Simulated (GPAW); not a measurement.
# GaAs: accuracy against cost in an optics calculation

Which mesh, basis and number of bands does the spectrum of GaAs need?

Method: DFT, PBE, plane-wave PAW (GPAW data sets), scalar-relativistic, RPA, optical limit, in GPAW 26.7.0.

### 1. Set-up

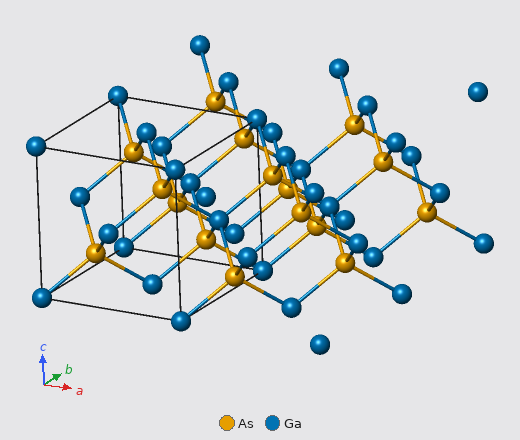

The cell as given, slightly off an axis (arsenic orange, gallium blue). 2×2×1 cells are drawn. This picture shows the conventional cell, with its axes. Bonds to atoms that aren't drawn are left out. Some periodic images of atoms are drawn too.

Structure file:

```
As Ga
1.0
     0.00000    2.82685    2.82685
     2.82685    0.00000    2.82685
     2.82685    2.82685    0.00000
As Ga
1 1
Direct
  0.75000 0.75000 0.75000
  0.00000 0.00000 0.00000
```

### 2. Ground state

The self-consistent density comes first; it also tells whether there is a gap, which decides the occupations and the need for a Drude term.

gs.py reads:

```python
from ase import Atoms
from ase.dft.bandgap import bandgap
from gpaw import GPAW, PW, FermiDirac

atoms = Atoms(['As', 'Ga'],
              cell=[[0.000000000000, 2.826850000000, 2.826850000000],
                    [2.826850000000, 0.000000000000, 2.826850000000],
                    [2.826850000000, 2.826850000000, 0.000000000000]],
              scaled_positions=[[0.750000000000, 0.750000000000, 0.750000000000],
                                [0.000000000000, 0.000000000000, 0.000000000000]],
              pbc=[True, True, True])
atoms.calc = GPAW(mode=PW(500), xc='PBE', kpts={'size': (7, 7, 7), 'gamma': True},
                  occupations=FermiDirac(0.05), maxiter=150, txt='gs.txt')
print('energy (eV)', atoms.get_potential_energy())
print('Fermi level (eV)', atoms.calc.get_fermi_level())
print('valence electrons', atoms.calc.get_number_of_electrons())
print('gap (eV)', bandgap(atoms.calc, output=None)[0])
print('direct gap (eV)', bandgap(atoms.calc, direct=True, output=None)[0])
atoms.calc.write('gs.gpw')
```

The run is started by

```sh
OMP_NUM_THREADS=1 python gs.py
```

Numbers of over 12 decimals in the logs are rounded to 6 here.

What it wrote:

```text
__  _  _
 | _ |_)|_||  |
 |__||  | ||/\| - 26.7.0

Versions:
  Python: 3.12.14
  ASE:    3.29.0
  Numpy:  2.5.5
  Scipy:  1.18.1
  Libxc:  7.0.0

Input parameters:
  mode=PW(ecut=500.0),
  kpts=MonkhorstPack(size=(7, 7, 7), gamma=True),
  maxiter=150,
  occupations=Occupations(name='fermi-dirac', width=0.05, fixmagmom=False),
  xc=XC(name='PBE')

Diagonalizing LCAO Hamiltonian
Converting LCAO to pw mode

[...]
|          1 |         4.924 |     1.997 |
|          2 |         4.924 |     1.997 |
[...]
|          6 |         8.695 |     0.000 |
|          7 |         8.695 |     0.000 |

Gap: 0.586 eV
Transition (v -> c):
  (s=0, k=0, n=3, [0.00, 0.00, 0.00]) -> (s=0, k=0, n=4, [0.00, 0.00, 0.00])
No difference between direct/indirect transitions

--- standard output ---
energy (eV) -8.223014
Fermi level (eV) 5.244616
valence electrons 8.0
gap (eV) 0.585943
direct gap (eV) 0.585943
[key lines of the parts left out:]
Converged in 8 steps
Free energy:      -8.223024
dipole moment: (-10.954578, -10.954578, -10.954578)  # |e|*Ang
```

Run time: 5 s. Hardware: 1 thread of Arm Neoverse V1, shared host; peak memory 0.13 GiB.

There is a gap, 0.59 eV on this mesh (points off the mesh can give less), so no carriers' term is needed.

### 3. Bands for the response

The response needs many more empty bands than the density does.

nscf.py reads:

```python
from ase.dft.bandgap import bandgap
from gpaw import GPAW, FermiDirac

calc = GPAW('gs.gpw').fixed_density(kpts={'size': (11, 11, 11), 'gamma': True}, nbands=47, convergence={'bands': 41},
                                    occupations=FermiDirac(0.001), txt='nscf.txt')
print('gap (eV)', bandgap(calc, output=None)[0])
print('direct gap (eV)', bandgap(calc, direct=True, output=None)[0])
print('top band over the Fermi level (eV)', min(calc.get_eigenvalues(kpt=k)[40] for k in range(len(calc.get_ibz_k_points()))) - calc.get_fermi_level())
calc.write('full.gpw', mode='all')
```

The run is started by

```sh
OMP_NUM_THREADS=1 python nscf.py
```

What it wrote:

```text
Diagonalizing LCAO Hamiltonian
Converting LCAO to pw mode
convergence criteria:
- Maximum integral of absolute [eigenst]ate change: 4e-08 eV^2 / valence electron
maximum number of iterations: 150

SCF iterations
|iter     |      energy | eigst |  dens |
|iter:   1||             | +4.11 |       |
|iter:   2||             | +2.74 |       |
|iter:   3||             | +1.71 |       |
[...]
|iter:  12||             | -6.41 |       |
|iter:  13||             | -7.04 |       |
|iter:  14||             | -7.52c|       |
SCF steps: 14
  __  _  _
 | _ |_)|_||  |
 |__||  | ||/\| - 26.7.0

Versions:
  Python: 3.12.14
  ASE:    3.29.0
  Numpy:  2.5.5
  Scipy:  1.18.1
  Libxc:  7.0.0

Input parameters:
  mode=PW(ecut=500.0),
  convergence={'bands': 41},
  gpts=array([21, 21, 21]),
  kpts=MonkhorstPack(size=(11, 11, 11), gamma=True),
  maxiter=150,
  nbands=47,
  occupations=Occupations(name='fermi-dirac', width=0.001, fixmagmom=False),
  parallel={},
  xc=XC(name='PBE')

--- standard output ---
gap (eV) 0.585943
direct gap (eV) 0.585943
top band over the Fermi level (eV) 40.735039
```

The job ended after 82 s (1 thread; peak memory 0.2 GiB).

### 4. Dielectric function, RPA

Transitions between filled and empty bands, summed over the zone, give the optical response, so mesh, band count and broadening shape it.

The induced potential is part of this response.

df.py reads:

```python
from gpaw.response.df import DielectricFunction

df = DielectricFunction('full.gpw', frequencies={'type': 'nonlinear', 'domega0': 0.03, 'omega2': 8},
                        ecut=60,
                        eta=0.15,
                        nbands=41,
                        txt='df.txt')
for direction in ['x']:
    df.get_dielectric_function(xc='RPA', direction=direction, filename=f'df_{direction}.csv')
```

The run is started by

```sh
OMP_NUM_THREADS=1 python df.py
```

What it wrote:

```text
Using integrator: PointIntegrator
NonLinearFrequencyDescriptor(from 0.000 to 57.067 eV, 482 points)
Nonperiodic BCs:  [False False False]
Using integrator: PointIntegrator
NonLinearFrequencyDescriptor(from 0.000 to 57.067 eV, 482 points)
Nonperiodic BCs:  [False False False]

Calculating chi0 body with:
    Ground state adapter containing:
    Number of spins: 1
    Number of kpoints: 1331
    Number of irreducible kpoints: 56
    Number of completely occupied states: 4
    Number of partially occupied states: 4

    Linear response parametrization:
    q_c: [0.0, 0.0, 0.0]
[...]
Calculating chi0 optical extensions with:
    Ground state adapter containing:
    Number of spins: 1
    Number of kpoints: 1331
    Number of irreducible kpoints: 56
    Number of completely occupied states: 4
    Number of partially occupied states: 4

    Linear response parametrization:
    Number of frequency points: 482
    Planewave cutoff: 60.0
    Number of bands: 41
    Number of planewaves: 59
    Broadening (eta): 0.15
Integrating chi0 head and wings.

Symmetries of q_c:
    Direct symmetries (Uq -> q): 24
    Indirect symmetries (TUq -> q): 24
In total 48 allowed symmetries.

56 groups of equivalent kpoints. 95.792637% reduction.

Integral kind: spectral function wings
```

Wall time 8 s (1 thread); peak memory 0.27 GiB.

The Im ε, E ∥ x has structure finer than the step of the table below, so its rows give means over 1 eV, whole bins alone (the curve runs from 0 to 15.0 eV). Peaks (eV: height): 0.6: 7.72, 2.2: 15.5, 4.2: 23.9, 5.0: 17.0.

Sum at mesh points, not converged in k; values under the direct gap are tails of Lorentzian lines. The Im ε, E ∥ x by photon energy; means over each step:

| photon energy (eV) | Im ε, E ∥ x |
| --- | --- |
| 1 | 3.12 |
| 2 | 8.27 |
| 3 | 9.68 |
| 4 | 15.9 |
| 5 | 12.1 |
| 6 | 6.55 |
| 7 | 4.54 |
| 8 | 2.48 |
| 9 | 1.99 |
| 10 | 1.43 |
| 11 | 1.09 |
| 12 | 0.745 |
| 13 | 0.525 |
| 14 | 0.434 |

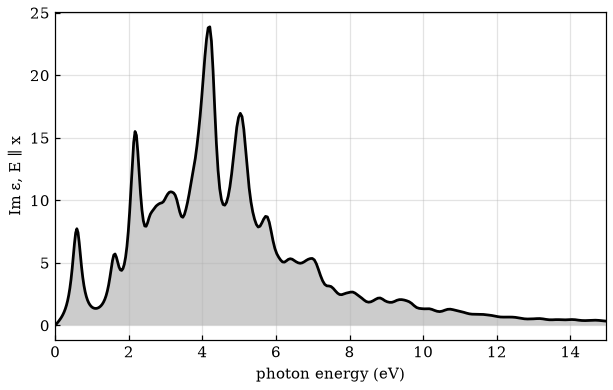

Im ε, E ∥ x against photon energy.

### 5. K-mesh of the sum at mesh points

A plain sum over mesh points converges slowly, because sharp features of the joint density of states are sampled at few places.

Edit df.py of step 4 so:

```diff
@@ -5,3 +5,3 @@
                         eta=0.15,
-                        nbands=41,
+                        nbands=28,
                         txt='df.txt')
```

Each run of this series follows a band step on its own mesh, and only the first axis is run.

| k-mesh of the sum at mesh points | electronic dielectric constant ε∞, mean over x, y and z (by symmetry where fewer were run) | against the last (%) | curve against the last (%) | time | memory (GiB) |
| --- | --- | --- | --- | --- | --- |
| 4×4×4 | 94.25 | +496.22 | 151.3 | 10 s | 0.26 |
| 6×6×6 | 37.46 | +136.99 | 60.1 | 16 s | 0.26 |
| 7×7×7 | 27.96 | +76.87 | 41.4 | 19 s | 0.26 |
| 11×11×11 | 15.81 | +0.00 | 0.0 | 90 s | 0.27 |

The curve's departure is the area between Im ε of a run and of the last, over the area under the last, as far as both reach. Times are for 1 thread of Arm Neoverse V1, shared host, the bands' step included.

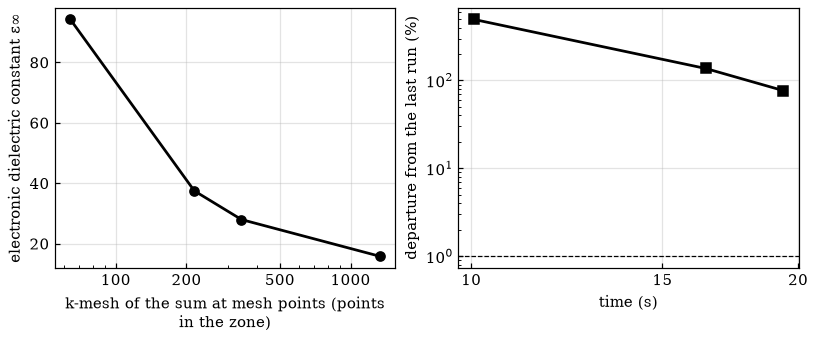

The result against the k-mesh of the sum at mesh points, and its departure from the last run against time; the dashed line marks 1 %.

The Im ε has structure finer than the step of the table below, so its rows give means over 1 eV, whole bins alone (the curve runs from 0 to 15.0 eV). Peaks (eV: height): 4×4×4 0.6: 150, 2.2: 93.8, 4.3: 51.4; 7×7×7 0.6: 29.1, 2.2: 29.0, 4.2: 25.4, 6.1: 10.6; 11×11×11 0.6: 7.72, 2.2: 15.5, 4.2: 23.9, 5.0: 17.0.

The runs together. Table of Im ε by photon energy; means over each step:

| photon energy (eV) | 4×4×4 | 7×7×7 | 11×11×11 |
| --- | --- | --- | --- |
| 1 | 45.8 | 9.16 | 3.12 |
| 2 | 36.5 | 14.4 | 8.27 |
| 3 | 7.82 | 8.58 | 9.68 |
| 4 | 29.1 | 19.0 | 15.9 |
| 5 | 11.7 | 8.11 | 12.1 |
| 6 | 5.75 | 8.46 | 6.55 |
| 7 | 1.61 | 4.70 | 4.54 |
| 8 | 1.96 | 2.22 | 2.48 |
| 9 | 2.20 | 1.61 | 1.99 |
| 10 | 3.33 | 1.86 | 1.43 |
| 11 | 0.797 | 0.957 | 1.09 |
| 12 | 0.415 | 0.771 | 0.745 |
| 13 | 0.601 | 0.544 | 0.525 |
| 14 | 0.631 | 0.448 | 0.434 |

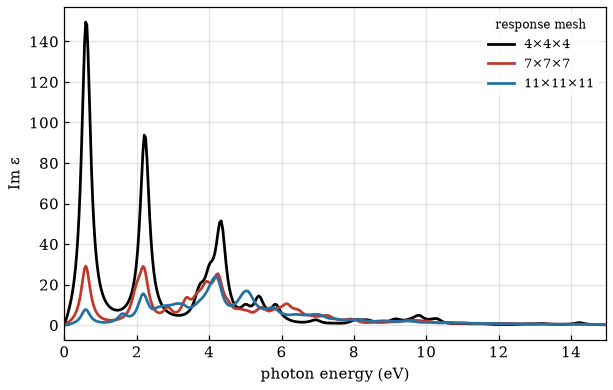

Im ε against photon energy.

The last two runs still differ by 76.9 %, so the k-mesh of the sum at mesh points isn't converged to 1 % within this series. The curve still moves by 41 % between the last two runs.

### 6. Number of bands

Each empty band adds transitions at higher energy and a little to the static response.

Edit df.py of step 5 so:

```diff
@@ -5,3 +5,3 @@
                         eta=0.15,
-                        nbands=28,
+                        nbands=7,
                         txt='df.txt')
```

The other runs of the series differ from it in this setting alone.

| number of bands | electronic dielectric constant ε∞, mean over x, y and z (by symmetry where fewer were run) | against the last (%) | time | memory (GiB) |
| --- | --- | --- | --- | --- |
| 7 bands | 15.52 | -1.82 | 86 s | 0.25 |
| 10 bands | 15.7 | -0.69 | 86 s | 0.25 |
| 15 bands | 15.74 | -0.44 | 87 s | 0.26 |
| 26 bands | 15.78 | -0.16 | 88 s | 0.27 |
| 41 bands | 15.81 | +0.00 | 90 s | 0.27 |

Times are for 1 thread of Arm Neoverse V1, shared host, the bands' step included.

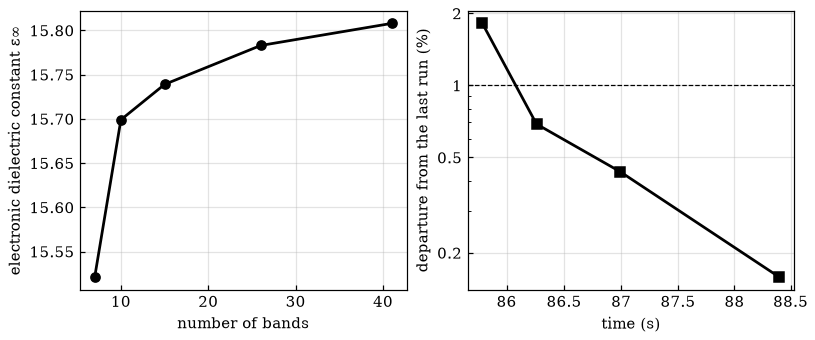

The result against the number of bands, and its departure from the last run against time; the dashed line marks 1 %.

The Im ε has structure finer than the step of the table below, so its rows give means over 0.2 eV, whole bins alone (the curve runs from 0 to 4.65 eV). Peaks (eV: height): 7 bands 0.59: 7.70, 2.17: 15.3, 4.20: 23.3; 15 bands 0.59: 7.72, 2.17: 15.4, 4.20: 23.6; 41 bands 0.59: 7.72, 2.17: 15.5, 4.20: 23.9.

The runs together. The Im ε by photon energy; means over each step:

| photon energy (eV) | 7 bands | 15 bands | 41 bands |
| --- | --- | --- | --- |
| 0.2 | 0.860 | 0.862 | 0.863 |
| 0.4 | 3.25 | 3.26 | 3.27 |
| 0.6 | 6.76 | 6.77 | 6.78 |
| 0.8 | 3.09 | 3.10 | 3.10 |
| 1.0 | 1.50 | 1.51 | 1.51 |
| 1.2 | 1.49 | 1.49 | 1.50 |
| 1.4 | 2.68 | 2.70 | 2.71 |
| 1.6 | 5.17 | 5.20 | 5.22 |
| 1.8 | 4.61 | 4.64 | 4.66 |
| 2.0 | 8.40 | 8.47 | 8.53 |
| 2.2 | 14.0 | 14.0 | 14.1 |
| 2.4 | 8.79 | 8.81 | 8.84 |
| 2.6 | 8.79 | 8.82 | 8.88 |
| 2.8 | 9.54 | 9.58 | 9.65 |
| 3.0 | 10.1 | 10.1 | 10.2 |
| 3.2 | 10.4 | 10.5 | 10.5 |
| 3.4 | 8.99 | 9.04 | 9.12 |
| 3.6 | 9.77 | 9.90 | 10.0 |
| 3.8 | 12.9 | 13.2 | 13.4 |
| 4.0 | 18.2 | 18.7 | 19.0 |
| 4.2 | 22.2 | 22.5 | 22.7 |
| 4.4 | 14.1 | 14.0 | 14.1 |

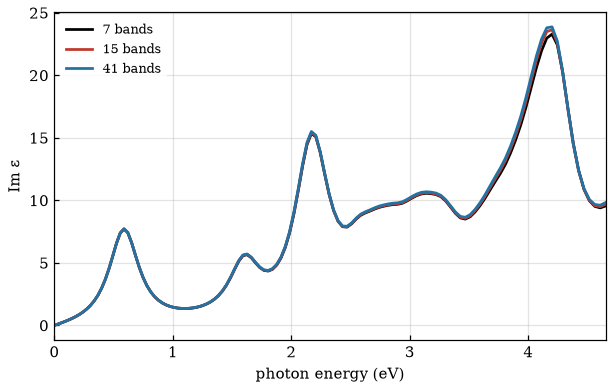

Im ε against photon energy.

From 10 bands on, the result stays within 1 % of the last run, at 95 % of its time.

### 7. Local-field cutoff

This series holds local fields. The dielectric matrix grows with this cutoff, and its cost grows faster.

df.py reads:

```python
from gpaw.response.df import DielectricFunction

df = DielectricFunction('full.gpw', frequencies={'type': 'nonlinear', 'domega0': 0.03, 'omega2': 8},
                        ecut=10,
                        eta=0.15,
                        nbands=41,
                        txt='df.txt')
for direction in ['x']:
    df.get_dielectric_function(xc='RPA', direction=direction, filename=f'df_{direction}.csv')
```

The other runs of the series differ from it in this setting alone.

| local-field cutoff | electronic dielectric constant ε∞, mean over x, y and z (by symmetry where fewer were run) | against the last (%) | curve against the last (%) | time | memory (GiB) |
| --- | --- | --- | --- | --- | --- |
| 10 eV | 17.2 | +8.97 | 13.1 | 89 s | 0.2 |
| 20 eV | 16.5 | +4.56 | 7.2 | 89 s | 0.2 |
| 40 eV | 16.2 | +2.63 | 4.1 | 90 s | 0.21 |
| 60 eV | 15.81 | +0.17 | 0.3 | 90 s | 0.27 |
| 100 eV | 15.78 | +0.01 | 0.0 | 92 s | 0.48 |
| 150 eV | 15.78 | +0.00 | 0.0 | 99 s | 0.82 |

Times are for 1 thread of Arm Neoverse V1, shared host, the bands' step included.

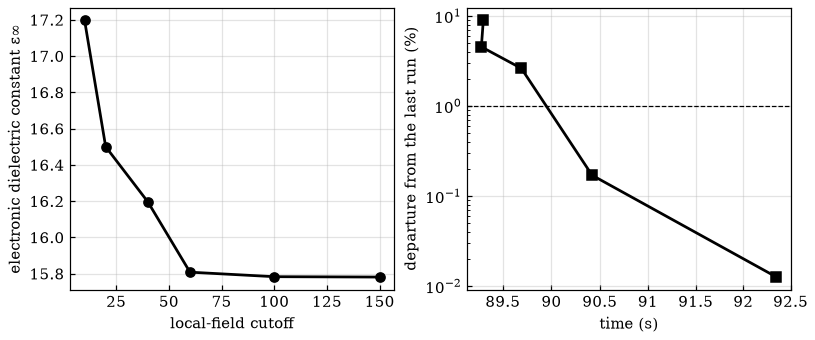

The result against the local-field cutoff, and its departure from the last run against time; the dashed line marks 1 %.

The Im ε has structure finer than the step of the table below, so its rows give means over 1 eV, whole bins alone (the curve runs from 0 to 15.0 eV). Peaks (eV: height): 10 eV 0.6: 7.80, 2.2: 16.9, 4.1: 28.4, 4.9: 19.2; 60 eV 0.6: 7.72, 2.2: 15.5, 4.2: 23.9, 5.0: 17.0; 150 eV 0.6: 7.72, 2.2: 15.5, 4.2: 23.8, 5.0: 16.9.

The runs together. Im ε against photon energy; means over each step:

| photon energy (eV) | 10 eV | 60 eV | 150 eV |
| --- | --- | --- | --- |
| 1 | 3.22 | 3.12 | 3.12 |
| 2 | 9.02 | 8.27 | 8.24 |
| 3 | 11.1 | 9.68 | 9.64 |
| 4 | 19.2 | 15.9 | 15.8 |
| 5 | 13.7 | 12.1 | 12.1 |
| 6 | 7.15 | 6.55 | 6.56 |
| 7 | 4.57 | 4.54 | 4.55 |
| 8 | 2.54 | 2.48 | 2.49 |
| 9 | 2.05 | 1.99 | 2.00 |
| 10 | 1.28 | 1.43 | 1.43 |
| 11 | 0.969 | 1.09 | 1.09 |
| 12 | 0.646 | 0.745 | 0.746 |
| 13 | 0.489 | 0.525 | 0.526 |
| 14 | 0.403 | 0.434 | 0.434 |

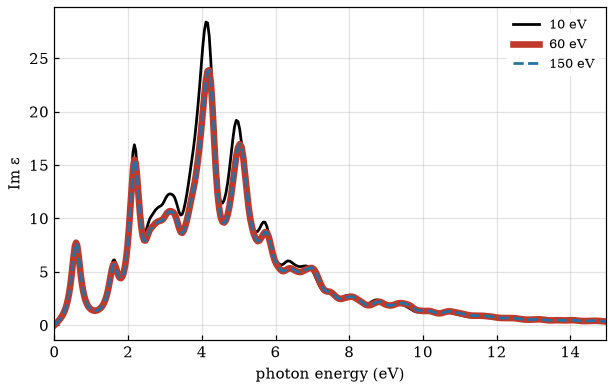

Im ε against photon energy.

From 60 eV on, the result stays within 1 % of the last run, at 91 % of its time. The whole curve is within 5 % from 40 eV on. The first run holds no local fields at all, since the cutoff lies under the shortest reciprocal vector.

### 8. What came out

| Item | Value |
| --- | --- |
| k-mesh of the sum at mesh points | not converged (15.81, 90 s) |
| number of bands | 10 bands (15.70, 86 s) |
| local-field cutoff | 60 eV (15.81, 90 s) |

**Reading.** Settings that hold the static response within 1 %: local-field cutoff: 60 eV; number of bands: 10 bands. Not converged here: k-mesh of the sum at mesh points. The static response is most sensitive to the k-mesh of the sum at mesh points, where the cheapest run is off by 496.2 %. For the whole curve within 5 %: local-field cutoff: 40 eV. Converging each setting alone doesn't prove that they hold together. Convergence concerns the numerics only. Excitons and phonon-assisted transitions are missing; PBE gaps are as a rule too small, which pulls the onset down and ε∞ up. In the base run the sum runs over mesh points 0.17 Å⁻¹ apart with no interpolation, so peaks are partly noise of the mesh; over so small a direct gap single mesh points weigh heavily, so ε∞, n and their changes from run to run can be far off.

[Machine, clock and banner lines and Python warnings are left out of the logs.]

[Logs are printed without paths, hosts, clocks, repeated set-up lines and the standing remarks that a program may print on its own settings, such as how far it seeks lower states.]

[Hosts, paths, dates, database ids (printed as entryN), source tags and the programs' standing remarks are cut or masked in the printed files.]
